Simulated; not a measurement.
**Hf₇AlO₁₆ (charge −1): geometry relaxation (part 1 of 3)**

The run: geometry relaxation of Hf₇AlO₁₆ (defect cell, 24 atoms in the cell, total charge −1). Method and program: DFT PBE, scalar-relativistic, plane waves, PAW, no spin polarisation.

The structure derives from a Materials Project entry. It belongs to a series of runs on one base structure; here: Al_Hf, charge -1, atoms relaxed at the host's cell.

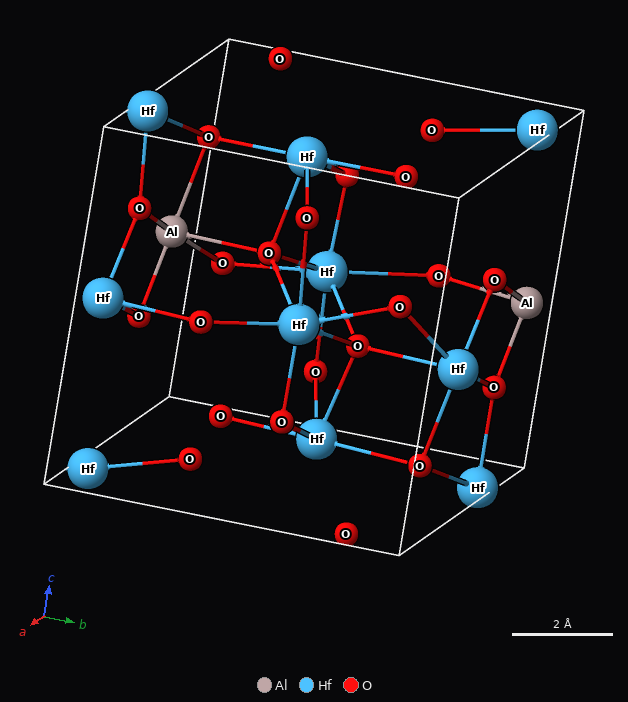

Figure 1. The starting structure (ball-and-stick view of the cell of the calculation, seen slightly off an axis).

**Input**
```yaml
crystal:
  lattice:
    - [-4.2677985758, 0.0, -5.2715319766]
    - [5.1609175149, 5.2121208417, -0.0053570778]
    - [5.1609175149, -5.2121208417, -0.0053570778]
  atoms:
    - { symbol: Al, position: [0.3278397251, 0.0307455521, 0.548272241] }
    - { symbol: Hf, position: [0.2888089482, 0.5084163153, 0.0532023324] }
    - { symbol: Hf, position: [0.2117351134, 0.4373934268, 0.4891038557] }
    - { symbol: Hf, position: [0.2105685871, 0.9450683745, 0.9856779217] }
    - { symbol: Hf, position: [0.70421547, 0.478680893, 0.9385100457] }
    - { symbol: Hf, position: [0.7157961041, 0.9905592013, 0.4489857671] }
    - { symbol: Hf, position: [0.7805156526, 0.0464410686, -0.0006123925] }
    - { symbol: Hf, position: [0.7919559198, 0.5588140726, 0.5072667148] }
    - { symbol: O, position: [0.0509864169, 0.1004937035, 0.4054512269] }
    - { symbol: O, position: [0.0276999501, 0.6042497144, 0.8721357411] }
    - { symbol: O, position: [0.4496576487, 0.1247394492, 0.8614417654] }
    - { symbol: O, position: [0.4646340629, 0.6310845458, 0.3812829878] }
    - { symbol: O, position: [0.9631394186, 0.3763829859, 0.1364019333] }
    - { symbol: O, position: [0.9349379852, 0.8701669727, 0.6545906442] }
    - { symbol: O, position: [0.5280961137, 0.3669281431, 0.6039617977] }
    - { symbol: O, position: [0.5316609427, 0.8750877583, 0.1117651537] }
    - { symbol: O, position: [0.6458367987, 0.0280697808, 0.6905395917] }
    - { symbol: O, position: [0.6448978181, 0.5129591208, 0.1897245984] }
    - { symbol: O, position: [0.8520807272, 0.8023600164, 0.9843562954] }
    - { symbol: O, position: [0.8619331623, 0.311871789, 0.4821149272] }
    - { symbol: O, position: [0.3576651503, 0.491960465, 0.8054987169] }
    - { symbol: O, position: [0.3564545625, 0.9885519487, 0.3104091503] }
    - { symbol: O, position: [0.1524965169, 0.7257217926, 0.5202419111] }
    - { symbol: O, position: [0.1463872051, 0.1932529096, 0.0196770728] }
  host:
    lattice:
      - [5.1609175149, 0.0, -0.0053570778]
      - [0.0, 5.2121208417, 0.0]
      - [-0.8931189391, 0.0, 5.2768890544]
    atoms:
      - { symbol: Hf, position: [0.275734822, 0.457061289, 0.7083732281] }
      - { symbol: Hf, position: [0.724265178, 0.957061289, 0.7916267719] }
      - { symbol: Hf, position: [0.724265178, 0.542938711, 0.2916267719] }
      - { symbol: Hf, position: [0.275734822, 0.042938711, 0.2083732281] }
      - { symbol: O, position: [0.4491836591, 0.7427864425, 0.9766480951] }
      - { symbol: O, position: [0.5508163409, 0.2427864425, 0.5233519049] }
      - { symbol: O, position: [0.5508163409, 0.2572135575, 0.0233519049] }
      - { symbol: O, position: [0.4491836591, 0.7572135575, 0.4766480951] }
      - { symbol: O, position: [0.0671197899, 0.3286477954, 0.3484185038] }
      - { symbol: O, position: [0.9328802101, 0.8286477954, 0.1515814962] }
      - { symbol: O, position: [0.9328802101, 0.6713522046, 0.6515814962] }
      - { symbol: O, position: [0.0671197899, 0.1713522046, 0.8484185038] }
total_charge: -1
basis:
  ecutwfc: 420
  xc_grid: 2
kpoints:
  mp_grid: { grid: [2, 2, 2], shift: [0.5, 0.5, 0.5] }
hamiltonian:
  xc: pbe
scf:
  occupations: { method: gaussian, width: 0.02 }
output:
  forces: true
  stress: false
  eigenvalues: true
  charged_corrections:
    defect_position: [0.29162677, 0.01221144, 0.55515015]
    epsilon: [[21.7102, 0.0, 1.5794], [0.0, 19.8706, 0.0], [1.5794, 0.0, 16.4009]]
  write_density: true
  write_potential: true
  elf: true
  volumetric_format: npy
relax:
  adjacent_minimum: "off"
  f_tol: 0.03
  max_steps: 40
```

Launch command:
```bash
dft run input.yaml --threads 8 --pin off --max-ram 16384MiB --backend cpu --events-out ev --progress --plain --runs-dir out
```

**Log**
```
Engine: dft, aarch64-unknown-linux-gnu
Pseudopotentials: kind: paw
Pseudopotential: Al, paw, valence charge 3, recommended cutoff 420 eV (normal), Al.paw
Pseudopotential: Hf, paw, valence charge 26, recommended cutoff 420 eV (normal), Hf.paw
Pseudopotential: O, paw, valence charge 6, recommended cutoff 420 eV (normal), O.paw
Functional definition: PBE
  parameter kappa = 0.804
  parameter beta = 0.06672455060314922
  exchange = pbe_x(kappa = kappa, mu = beta*pi^2/3)
  correlation = pbe_c(beta = beta)
Crystal: 24 atoms, lattice volume = 283.840 Å³
Basis set: ecut = 420 eV, 5549 PW (Γ), exchange–correlation on 96×100×100 points (8 copies of the dense FFT grid, shifted against one another)
Bands: 170, of which v1, the nominal top of the filled ones, is band 141 counted from 1 (140 counted from 0)
Symmetry: 1 space group operations
Space group: P1 (ITA 1), of the structure as read, at distance tolerance 6.6e-5 Å
k-points: 4 of 8 (time reversal used)
Non-local potential: Al, projectors of the file, l = 0: 2, l = 1: 2, l = 2: 1
Non-local potential: Hf, projectors of the file, l = 0: 3, l = 1: 2, l = 2: 2, l = 3: 3
Non-local potential: O, projectors of the file, l = 0: 2, l = 1: 2, l = 2: 1
PAW form: soft (Blöchl's): semilocal exchange-correlation on the pseudo side does not see the compensation charge
PAW one-centre angular grid: Al, 110 points (default); XC on 64 Gauss nodes
PAW one-centre angular grid: Hf, 590 points (default); XC on 64 Gauss nodes
PAW one-centre angular grid: O, 110 points (default); XC on 64 Gauss nodes
Initial density: superposition of atomic densities (neutral atoms scaled as one to the charged cell's electrons: chi_scale 0, normalization atom), corrected by the library's trained network
Initial wavefunctions: pseudopotential atomic-orbital guess
Functional: x = pbe(κ = 0.804, μ = 0.2195149727645171), c = pbe(β = 0.06672455060314922)
SCF iter   1: F=—  HF=-119692.286604 eV  |F-HF|=—  |Δ(HF+E_count)|=         —  Δρ=1.64e-2  dr2=9.56e-1  ethr=1.77e-3  ⟨swp⟩=6.0  Hψ=2119  notcnv=0  defer=62
preconditioner: auto → Resta (q_TF=auto, 2.725 Å⁻¹)  ε∞=5.3  [insulator: Δε(μ)=4.098 eV  Ē_g=17.489 eV  σ=0.020 eV  W_gap=1.00  n_scr=100 (ndim 8)  ℏωp=36.1 eV  f_vac=0.076  D(μ)=0.00/eV (n_scr^D=0)  ε∞_Penn≈5.3]
SCF iter   2: F=—  HF=-119691.991370 eV  |F-HF|=—  |Δ(HF+E_count)|=   2.95e-1  Δρ=7.03e-3  dr2=1.71e-1  ethr=3.39e-4  ⟨swp⟩=2.0  Hψ=1296  notcnv=0  defer=91
SCF iter   3: F=—  HF=-119691.919962 eV  |F-HF|=—  |Δ(HF+E_count)|=   7.14e-2  Δρ=2.75e-3  dr2=3.76e-2  ethr=6.06e-5  ⟨swp⟩=2.0  Hψ=1178  notcnv=0  defer=91
SCF iter   4: F=—  HF=-119691.910370 eV  |F-HF|=—  |Δ(HF+E_count)|=   9.59e-3  Δρ=1.28e-3  dr2=3.43e-3  ethr=1.34e-5  ⟨swp⟩=2.0  Hψ=1178  notcnv=0  defer=91
SCF iter   5: F=—  HF=-119691.913717 eV  |F-HF|=—  |Δ(HF+E_count)|=   3.35e-3  Δρ=4.99e-4  dr2=6.21e-4  ethr=1.22e-6  ⟨swp⟩=2.0  Hψ=1244  notcnv=0  defer=91
SCF iter   6: F=—  HF=-119691.913468 eV  |F-HF|=—  |Δ(HF+E_count)|=   2.49e-4  Δρ=1.35e-4  dr2=9.02e-5  ethr=2.20e-7  ⟨swp⟩=2.0  Hψ=1137  notcnv=0  defer=91
SCF iter   7: F=-119691.913517 eV  HF=-119691.913528 eV  |F-HF|=1.14e-5  |Δ(HF+E_count)|=   6.04e-5  Δρ=7.62e-5  dr2=1.66e-5  ethr=7.98e-9  ⟨swp⟩=16.5  Hψ=7133  notcnv=0
SCF 1 converged in 7 iterations: F = -119691.913517 eV  dr2 = 1.66e-5
  greatest PAW one-centre occupation: 0.999 electrons in one spin orbital (limit 2), on the Hf atom at site 3 (counted from 0), in its partial waves of l = 0
relax step   1: F+E_penalty+E_count = -119691.91351662 eV  Δ(F+E_penalty+E_count) = +0.000e0 eV  max|allowed force component| = 1.378e0 eV/Å  Δτ_max = 0.0000 Å  (7 SCF iters, dr2 threshold 2.25e-5 eV, accepted)
Initial density: handed on by an earlier stage of this run
Initial wavefunctions: those handed on with the density
iter 1 solved again at ethr=3.45e-5 eV; its pass at ethr=3.10e-3 eV (dr2=9.73e-2 eV) is discarded
SCF iter   1: F=—  HF=-119692.057753 eV  |F-HF|=—  |Δ(HF+E_count)|=         —  Δρ=8.43e-3  dr2=9.56e-2  ethr=3.45e-5  ⟨swp⟩=2.0  Hψ=2015  notcnv=0  defer=90
preconditioner: auto → Resta (q_TF=auto, 2.725 Å⁻¹)  ε∞=5.1  [insulator: Δε(μ)=4.096 eV  Ē_g=17.722 eV  σ=0.020 eV  W_gap=1.00  n_scr=100 (ndim 8)  ℏωp=36.1 eV  f_vac=0.072  D(μ)=0.00/eV (n_scr^D=0)  ε∞_Penn≈5.1]
SCF iter   2: F=—  HF=-119692.039155 eV  |F-HF|=—  |Δ(HF+E_count)|=   1.86e-2  Δρ=4.19e-3  dr2=2.15e-2  ethr=3.39e-5  ⟨swp⟩=2.5  Hψ=1094  notcnv=0  defer=90
SCF iter   3: F=—  HF=-119692.035757 eV  |F-HF|=—  |Δ(HF+E_count)|=   3.40e-3  Δρ=1.40e-3  dr2=4.05e-3  ethr=7.61e-6  ⟨swp⟩=2.2  Hψ=1136  notcnv=0  defer=90
SCF iter   4: F=—  HF=-119692.035166 eV  |F-HF|=—  |Δ(HF+E_count)|=   5.90e-4  Δρ=3.38e-4  dr2=5.58e-4  ethr=1.44e-6  ⟨swp⟩=2.0  Hψ=1111  notcnv=0  defer=90
SCF iter   5: F=—  HF=-119692.035159 eV  |F-HF|=—  |Δ(HF+E_count)|=   7.48e-6  Δρ=1.22e-4  dr2=5.75e-5  ethr=3.55e-8  ⟨swp⟩=17.0  Hψ=6475  notcnv=0
SCF iter   6: F=-119692.035141 eV  HF=-119692.035166 eV  |F-HF|=2.46e-5  |Δ(HF+E_count)|=   6.61e-6  Δρ=7.69e-5  dr2=1.68e-5  ethr=2.04e-8  ⟨swp⟩=12.8  Hψ=6809  notcnv=0
SCF 2 converged in 6 iterations: F = -119692.035141 eV  dr2 = 1.68e-5
  greatest PAW one-centre occupation: 0.999 electrons in one spin orbital (limit 2), on the Hf atom at site 4 (counted from 0), in its partial waves of l = 0
relax step   2: F+E_penalty+E_count = -119692.03514095 eV  Δ(F+E_penalty+E_count) = -1.216e-1 eV  max|allowed force component| = 3.508e-1 eV/Å  Δτ_max = 0.0729 Å  (6 SCF iters, dr2 threshold 1.00e-4 eV, accepted)
SCF iter   1: F=—  HF=-119692.072286 eV  |F-HF|=—  |Δ(HF+E_count)|=         —  Δρ=2.96e-3  dr2=1.09e-2  ethr=4.88e-5  ⟨swp⟩=3.0  Hψ=1320  notcnv=0  defer=90
preconditioner: auto → Resta (q_TF=auto, 2.725 Å⁻¹)  ε∞=5.1  [insulator: Δε(μ)=4.098 eV  Ē_g=17.714 eV  σ=0.020 eV  W_gap=1.00  n_scr=100 (ndim 8)  ℏωp=36.1 eV  f_vac=0.072  D(μ)=0.00/eV (n_scr^D=0)  ε∞_Penn≈5.1]
SCF iter   2: F=—  HF=-119692.070351 eV  |F-HF|=—  |Δ(HF+E_count)|=   1.93e-3  Δρ=1.47e-3  dr2=2.18e-3  ethr=3.86e-6  ⟨swp⟩=2.0  Hψ=810  notcnv=0  defer=90
SCF iter   3: F=—  HF=-119692.070117 eV  |F-HF|=—  |Δ(HF+E_count)|=   2.34e-4  Δρ=4.35e-4  dr2=3.25e-4  ethr=7.72e-7  ⟨swp⟩=2.0  Hψ=1150  notcnv=0  defer=90
SCF iter   4: F=—  HF=-119692.070067 eV  |F-HF|=—  |Δ(HF+E_count)|=   5.08e-5  Δρ=1.17e-4  dr2=3.34e-5  ethr=1.15e-7  ⟨swp⟩=2.0  Hψ=1031  notcnv=0  defer=90
SCF iter   5: F=-119692.070066 eV  HF=-119692.070070 eV  |F-HF|=3.70e-6  |Δ(HF+E_count)|=   3.11e-6  Δρ=3.55e-5  dr2=4.64e-6  ethr=2.73e-9  ⟨swp⟩=16.0  Hψ=7029  notcnv=0
SCF 3 converged in 5 iterations: F = -119692.070066 eV  dr2 = 4.64e-6
relax step   3: F+E_penalty+E_count = -119692.07006607 eV  Δ(F+E_penalty+E_count) = -3.493e-2 eV  max|allowed force component| = 1.764e-1 eV/Å  Δτ_max = 0.0215 Å  (5 SCF iters, dr2 threshold 7.69e-6 eV, accepted)
SCF iter   1: F=—  HF=-119692.080906 eV  |F-HF|=—  |Δ(HF+E_count)|=         —  Δρ=6.71e-3  dr2=5.68e-2  ethr=4.47e-4  ⟨swp⟩=4.0  Hψ=1425  notcnv=0  defer=88
preconditioner: auto → Resta (q_TF=auto, 2.725 Å⁻¹)  ε∞=5.1  [insulator: Δε(μ)=4.211 eV  Ē_g=17.735 eV  σ=0.020 eV  W_gap=1.00  n_scr=100 (ndim 8)  ℏωp=36.1 eV  f_vac=0.071  D(μ)=0.00/eV (n_scr^D=0)  ε∞_Penn≈5.1]
SCF iter   2: F=—  HF=-119692.077084 eV  |F-HF|=—  |Δ(HF+E_count)|=   3.82e-3  Δρ=3.62e-3  dr2=1.81e-2  ethr=2.01e-5  ⟨swp⟩=2.0  Hψ=812  notcnv=0  defer=88
SCF iter   3: F=—  HF=-119692.077717 eV  |F-HF|=—  |Δ(HF+E_count)|=   6.32e-4  Δρ=9.91e-4  dr2=2.34e-3  ethr=6.40e-6  ⟨swp⟩=2.0  Hψ=1136  notcnv=0  defer=88
SCF iter   4: F=—  HF=-119692.077384 eV  |F-HF|=—  |Δ(HF+E_count)|=   3.33e-4  Δρ=2.94e-4  dr2=2.28e-4  ethr=8.31e-7  ⟨swp⟩=2.0  Hψ=1044  notcnv=0  defer=88
SCF iter   5: F=—  HF=-119692.077290 eV  |F-HF|=—  |Δ(HF+E_count)|=   9.36e-5  Δρ=9.52e-5  dr2=2.22e-5  ethr=8.09e-8  ⟨swp⟩=2.0  Hψ=1005  notcnv=0  defer=88
SCF iter   6: F=—  HF=-119692.077299 eV  |F-HF|=—  |Δ(HF+E_count)|=   8.17e-6  Δρ=4.96e-5  dr2=5.92e-6  ethr=7.87e-9  ⟨swp⟩=2.0  Hψ=1132  notcnv=0  defer=88
SCF iter   7: F=-119692.077300 eV  HF=-119692.077299 eV  |F-HF|=4.24e-7  |Δ(HF+E_count)|=   7.26e-7  Δρ=1.34e-5  dr2=6.44e-7  ethr=7.15e-10  ⟨swp⟩=16.8  Hψ=6637  notcnv=0
SCF 4 converged in 7 iterations: F = -119692.077300 eV  dr2 = 6.44e-7
relax step   4: F+E_penalty+E_count = -119692.07729965 eV  Δ(F+E_penalty+E_count) = -7.234e-3 eV  max|allowed force component| = 1.342e-1 eV/Å  Δτ_max = 0.0758 Å  (7 SCF iters, dr2 threshold 2.02e-6 eV, accepted)
SCF iter   1: F=—  HF=-119692.098291 eV  |F-HF|=—  |Δ(HF+E_count)|=         —  Δρ=4.51e-3  dr2=2.59e-2  ethr=8.83e-5  ⟨swp⟩=4.0  Hψ=1417  notcnv=0  defer=92
preconditioner: auto → Resta (q_TF=auto, 2.725 Å⁻¹)  ε∞=5.1  [insulator: Δε(μ)=4.188 eV  Ē_g=17.724 eV  σ=0.020 eV  W_gap=1.00  n_scr=100 (ndim 8)  ℏωp=36.1 eV  f_vac=0.072  D(μ)=0.00/eV (n_scr^D=0)  ε∞_Penn≈5.1]
SCF iter   2: F=—  HF=-119692.096075 eV  |F-HF|=—  |Δ(HF+E_count)|=   2.22e-3  Δρ=2.36e-3  dr2=7.35e-3  ethr=9.18e-6  ⟨swp⟩=2.0  Hψ=808  notcnv=0  defer=92
SCF iter   3: F=—  HF=-119692.096357 eV  |F-HF|=—  |Δ(HF+E_count)|=   2.82e-4  Δρ=8.51e-4  dr2=1.63e-3  ethr=2.61e-6  ⟨swp⟩=2.0  Hψ=1129  notcnv=0  defer=92
SCF iter   4: F=—  HF=-119692.096061 eV  |F-HF|=—  |Δ(HF+E_count)|=   2.96e-4  Δρ=1.89e-4  dr2=9.92e-5  ethr=5.77e-7  ⟨swp⟩=2.0  Hψ=1034  notcnv=0  defer=92
SCF iter   5: F=—  HF=-119692.096087 eV  |F-HF|=—  |Δ(HF+E_count)|=   2.65e-5  Δρ=6.08e-5  dr2=8.40e-6  ethr=3.52e-8  ⟨swp⟩=2.0  Hψ=1023  notcnv=0  defer=92
SCF iter   6: F=-119692.096087 eV  HF=-119692.096088 eV  |F-HF|=7.94e-7  |Δ(HF+E_count)|=   1.00e-6  Δρ=2.76e-5  dr2=1.83e-6  ethr=1.62e-9  ⟨swp⟩=17.0  Hψ=6961  notcnv=0
SCF 5 converged in 6 iterations: F = -119692.096087 eV  dr2 = 1.83e-6
relax step   5: F+E_penalty+E_count = -119692.09608733 eV  Δ(F+E_penalty+E_count) = -1.879e-2 eV  max|allowed force component| = 5.812e-2 eV/Å  Δτ_max = 0.0510 Å  (6 SCF iters, dr2 threshold 4.56e-6 eV, accepted)
SCF iter   1: F=—  HF=-119692.097214 eV  |F-HF|=—  |Δ(HF+E_count)|=         —  Δρ=7.28e-4  dr2=7.64e-4  ethr=1.56e-6  ⟨swp⟩=2.0  Hψ=1298  notcnv=0  defer=92
preconditioner: auto → Resta (q_TF=auto, 2.725 Å⁻¹)  ε∞=5.1  [insulator: Δε(μ)=4.193 eV  Ē_g=17.722 eV  σ=0.020 eV  W_gap=1.00  n_scr=100 (ndim 8)  ℏωp=36.1 eV  f_vac=0.072  D(μ)=0.00/eV (n_scr^D=0)  ε∞_Penn≈5.1]
SCF iter   2: F=—  HF=-119692.097108 eV  |F-HF|=—  |Δ(HF+E_count)|=   1.06e-4  Δρ=3.73e-4  dr2=1.92e-4  ethr=2.71e-7  ⟨swp⟩=2.0  Hψ=792  notcnv=0  defer=92
SCF iter   3: F=—  HF=-119692.097080 eV  |F-HF|=—  |Δ(HF+E_count)|=   2.79e-5  Δρ=1.38e-4  dr2=4.13e-5  ethr=6.80e-8  ⟨swp⟩=2.0  Hψ=1104  notcnv=0  defer=92
SCF iter   4: F=—  HF=-119692.096980 eV  |F-HF|=—  |Δ(HF+E_count)|=   1.00e-4  Δρ=2.86e-5  dr2=2.37e-6  ethr=1.46e-8  ⟨swp⟩=2.0  Hψ=1009  notcnv=0  defer=92
SCF iter   5: F=—  HF=-119692.096980 eV  |F-HF|=—  |Δ(HF+E_count)|=   4.43e-7  Δρ=1.03e-5  dr2=2.79e-7  ethr=8.40e-10  ⟨swp⟩=2.0  Hψ=1032  notcnv=0  defer=92
SCF iter   6: F=-119692.096980 eV  HF=-119692.096980 eV  |F-HF|=6.64e-8  |Δ(HF+E_count)|=   3.09e-8  Δρ=5.44e-6  dr2=8.17e-8  ethr=3.55e-11  ⟨swp⟩=14.8  Hψ=5370  notcnv=0
SCF 6 converged in 6 iterations: F = -119692.096980 eV  dr2 = 8.17e-8
relax step   6: F+E_penalty+E_count = -119692.09698032 eV  Δ(F+E_penalty+E_count) = -8.930e-4 eV  max|allowed force component| = 7.188e-3 eV/Å  Δτ_max = 0.0093 Å  (6 SCF iters, accepted)
```

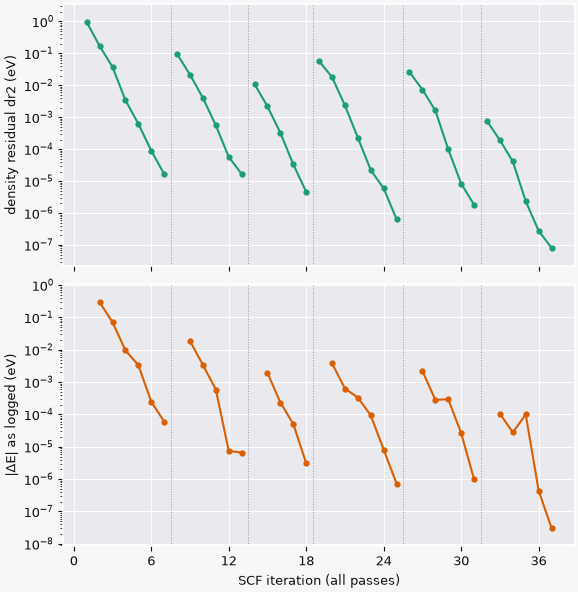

Figure 2. Convergence of the self-consistent field: density residual dr2 and size of the energy change against the SCF iteration. The dotted lines part the SCF passes of the relaxation: geometry steps, rejected trials and re-solves on a re-selected basis. The 6 passes take 5 to 7 iterations each, 37 in all.

Cost: the PBE relaxation behind this (24 atoms in its input) took 36 s of wall time on 8 threads of Arm Neoverse V2, with a peak memory of 1.2 GiB. The machine was shared, and the program was a development build.
